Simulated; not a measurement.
**A failed many-body run on GeSe (Pnma)**

A first try at the G0W0 gap of GeSe (Pnma), what the program said, and an input that works.

Method: G0W0 on PBE, plane waves, PAW.

The database entry behind the starting cell differs from later determinations by our own check (about 0.3 % short), so it need not match the best structure at ambient conditions.

## 1. Starting point

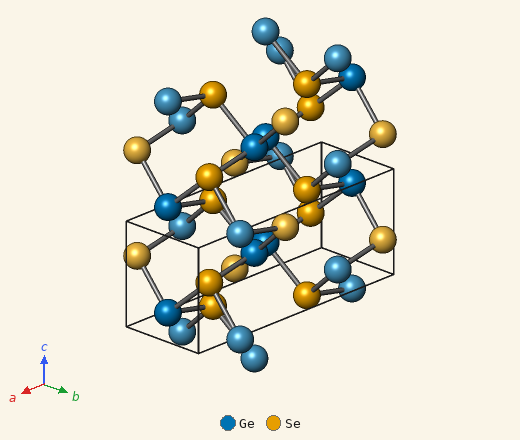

Start, viewed from a free direction; germanium blue, selenium orange. 1×1×2 cells are drawn. Some periodic images of atoms are drawn too.

Structure file:

```cif
data_structure
_symmetry_space_group_name_H-M 'P 1'
_symmetry_Int_Tables_number 1
_cell_length_a 10.7900
_cell_length_b 3.8200
_cell_length_c 4.3800
_cell_angle_alpha 90.000
_cell_angle_beta 90.000
_cell_angle_gamma 90.000
_cell_volume 180.53
loop_
_atom_site_label
_atom_site_type_symbol
_atom_site_fract_x
_atom_site_fract_y
_atom_site_fract_z
_atom_site_occupancy
Ge1 Ge 0.12100 0.75000 0.89400 1
Ge2 Ge 0.62100 0.75000 0.60600 1
Ge3 Ge 0.37900 0.25000 0.39400 1
Ge4 Ge 0.87900 0.25000 0.10600 1
Se5 Se 0.85200 0.75000 0.49700 1
Se6 Se 0.35200 0.75000 0.00300 1
Se7 Se 0.64800 0.25000 0.99700 1
Se8 Se 0.14800 0.25000 0.50300 1
```

The cell and positions come from the Crystallography Open Database and are kept as given unless a step says otherwise. The default PAW set here is soft_2. Its files were made with PBE.

## 2. First try

File input.yaml:

```yaml
crystal:
  lattice:
    - [10.79, 0.0, 0.0]
    - [0.0, 3.82, 0.0]
    - [0.0, 0.0, 4.38]
  atoms:
    - { symbol: Ge, position: [0.121, 0.75, 0.894] }
    - { symbol: Ge, position: [0.621, 0.75, 0.606] }
    - { symbol: Ge, position: [0.379, 0.25, 0.394] }
    - { symbol: Ge, position: [0.879, 0.25, 0.106] }
    - { symbol: Se, position: [0.852, 0.75, 0.497] }
    - { symbol: Se, position: [0.352, 0.75, 0.003] }
    - { symbol: Se, position: [0.648, 0.25, 0.997] }
    - { symbol: Se, position: [0.148, 0.25, 0.503] }
kpoints:
  mp_grid: { grid: [2, 4, 4] }
hamiltonian:
  xc: pbe
scf:
  occupations: { method: fixed }
  max_iter: 60
gw:
  n_empty_bands: 190
  ecut_chi: 60
  qp_bands: [v2, c2]
  qp_kpoints: band_edges
  screening: { model: contour_deformation }
total_charge: 1
```

Run with:

```bash
> dft run input.yaml --threads 3 --pin off --max-ram 64512MiB --backend cuda --events-out ev --progress --plain --runs-dir out --devices 1 --max-vram 24GiB  # rebuilt from the run's record
```

Numbers of over 12 decimals in the logs are rounded to 6 here.

What it wrote:

```text
Error: inconsistent input (scf.occupations.method, magnetization): a σ = 0 step fill (method: fixed, or a smearing width below the step floor) cannot realise an odd electron count (119) — the per-k integer fill puts the same N_el/2 bands in each spin channel; use a smearing method with a finite width, such as fermi_dirac
```

Run time: 0.06 s. Hardware: 3 threads of AMD EPYC 7R13 (Zen 3), shared host; peak memory 0.09 GiB.

**What went wrong?**

The input was rejected at the start.

The program's message: “Error: inconsistent input (scf.occupations.method, magnetization): a σ = 0 step fill (method: fixed, or a smearing width below the step floor) cannot realise an odd electron count (119) — the per-k in …”

The fault: a charged cell. Adding or removing electrons leaves a partly filled band.

## 3. A better input

G0W0 replaces the xc potential by the self-energy, built once from these orbitals. Only a window of levels is corrected, while the sums run over the empty bands that the input names.

Edit input.yaml of step 2 so:

```diff
@@ -20,3 +20,2 @@
   occupations: { method: fixed }
-  max_iter: 60
 gw:
@@ -27,2 +26 @@
   screening: { model: contour_deformation }
-total_charge: 1
```

What it wrote:

```text
GPUs: using 1 of 1 available (devices: 1).
[...]
device memory: the entry about to start is reckoned to put 3.3 GiB on a device that reports 59.8 GiB free (of which the cap on the GPU budget leaves the run 24.0 GiB)
GPU FFT provider: cuFFT
GPU libraries: cuBLAS 13.8.1, cuFFT 12.4.0, cuSOLVER 12.3.2
Crystal: 8 atoms, lattice volume = 180.534 Å³
Basis set: ecut = 420 eV, 3547 PW (Γ)
Bands: 72, of which v1, the nominal top of the filled ones, is band 60 counted from 1 (59 counted from 0)
Symmetry: 8 space group operations
[...]
k-points: 18 of 32
[...]
GPU buffer pool allocated for 60750 grid points (all kernels)
GPU transforms: local potential and band sums: pruned to the plane-wave sphere, on 75×25×30
[...]
SCF iter   1: F=—  HF=-39057.960856 eV  |F-HF|=—  |Δ(HF+E_count)|=         —  Δρ=1.20e-3  dr2=2.92e-3  ethr=1.77e-3  ⟨swp⟩=4.7  Hψ=3907  notcnv=0  defer=169
[...]
0    59      8.0614   -16.3148     1.8274   -14.3697  0.7473     7.9435     7.9438  root
     0    60      8.7937   -16.4935     1.3977   -15.0888  0.7573     8.7868     8.7868  root
     0    61      9.5286    -8.6635    -3.2077   -12.1042  0.7730     9.7623     9.7616  root
     0    62     11.5444    -7.9055    -3.8079   -11.9070  0.7643    11.7387    11.7379  root
     1    59      8.5459   -16.6621     1.4698   -15.1857  0.7559     8.5393     8.5393  root
     1    60      8.6624   -16.4026     1.2842   -15.1380  0.7570     8.6820     8.6820  root
     1    61      9.9320    -8.7047    -3.3370   -12.3092  0.7714    10.2005    10.1994  root
     1    62     10.4118    -9.4416    -3.3752   -13.1510  0.7714    10.7478    10.7460  root
[...]
15    59      7.2763   -15.5597     1.6652   -13.7629  0.7435     7.1444     7.1447  root
    15    60      7.2763   -15.5597     1.6652   -13.7629  0.7435     7.1444     7.1447  root
    15    61     10.3731    -9.3487    -3.3482   -12.9991  0.7693    10.6768    10.6754  root
    15    62     10.3731    -9.3487    -3.3482   -12.9991  0.7693    10.6768    10.6754  root
[key lines of the parts left out:]
SCF converged after 6 iterations
Free energy (F): -39057.959961 eV
Fermi energy:    8.793721 eV
```

Run time: 12 s. Hardware: 1 × NVIDIA H100 80GB HBM3 (shared by 3 runs) with 3 threads; peak memory 1.6 GiB.

In the SCF lines HF is the Harris–Foulkes energy and dr2 the Hartree energy of the density residual, in eV; the loop may stop once dr2 is under the threshold and the program's other checks hold. Hψ counts applications of the Hamiltonian.

This step gave:

- bands summed: 250
- RPA ε∞ on this mesh (eigenvalues): 13.22, 14.19, 21.66
- plane waves in the screening matrix: 189
- q-points in the mesh: 32
- G0W0 gap on the mesh: 0.9748 eV
- k of the valence top: 0, 0, 0
- k of the conduction bottom: 0, 0, 0
- starting gap on the mesh: 0.7349 eV
- Z at the valence top: 0.7573
- Z at the conduction bottom: 0.7730
- least direct G0W0 gap on the computed points: 0.9748 eV

The gap on the mesh goes from 0.73 eV to 0.97 eV, a correction of +0.24 eV. Between the two edge states, bare exchange in place of the xc potential would open the gap by 4.85 eV, and correlation takes back 4.61 eV.

## 4. Results

```
first try  : refused after 0.06 s
better run : G0W0 gap on the mesh 0.97 eV (2×4×4 mesh, 190 empty bands, screening to 60 eV)
```

What this shows: The second run differs in: cell charge and iteration cap. Bands and cutoff are finite, so the gap is not at the basis limit. The miss can reach some tenths of an eV and take either sign; the mesh is an error of its own. The 2×4×4 mesh is coarse for this cell (its supercell is 15 Å along the shortest edge). The RPA ε∞ on it, from the PBE start, is 13.22, 14.19 and 21.66; such meshes misread the long-range screening, most where the gap is narrow. The many-body steps are scalar-relativistic: spin-orbit coupling is not in them.

[Paths, hosts, dates, memory and timing lines, banners, echoed tables and standing remarks are left out of the program output.]

[Logs are printed without paths, hosts, clocks, repeated set-up lines and the standing remarks that a program may print on its own settings, such as how far it seeks lower states.]

[Runs of the session that timed out or met a known fault of the program may be left out.]

[Cells called generated may have been cut or substituted from an entry of the Crystallography Open Database or the Materials Project.]

[Hosts, paths, dates, database ids (printed as entryN), source tags and the programs' standing remarks are cut or masked in the printed files.]
